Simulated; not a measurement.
# Atoms in YIr₂Si₂

YIr₂Si₂ in the tetragonal space group P4/nmm; a = 4.068 Å and c = 9.700 Å. This is the relaxed structure, by LDA.

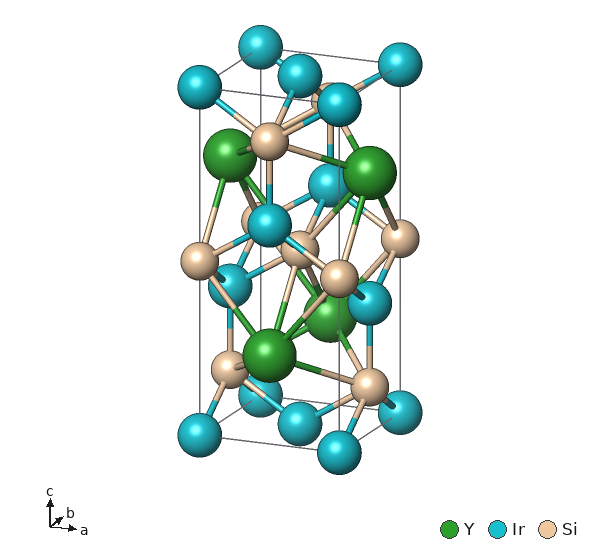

An atom on a face belongs half to this cell, one on an edge a quarter and one at a corner an eighth, since the neighbouring cells share it. That gives:

| element | place | drawn | share of each | atoms |
| --- | --- | --- | --- | --- |
| Y | on a face | 4 | 1/2 | 2 |
| Ir | at a corner | 8 | 1/8 | 1 |
| Ir | on a face | 6 | 1/2 | 3 |
| Si | on an edge | 4 | 1/4 | 1 |
| Si | on a face | 4 | 1/2 | 2 |
| Si | inside | 1 | 1 | 1 |

So the cell holds 2 Y, 4 Ir and 4 Si, which is two formula units of YIr₂Si₂.

Its volume is 160.50 Å³ and the atoms in it weigh 1059.02 u, so the density is 1059.02 × 1.6605 / 160.50 = 10.96 g/cm³.

Measured cost: 85 s on 4 threads of Arm Neoverse V2, shared host (cell relaxation, LDA, YSi2Ir2, 10 atoms, k-mesh 10×10×6, cutoff 420 eV).
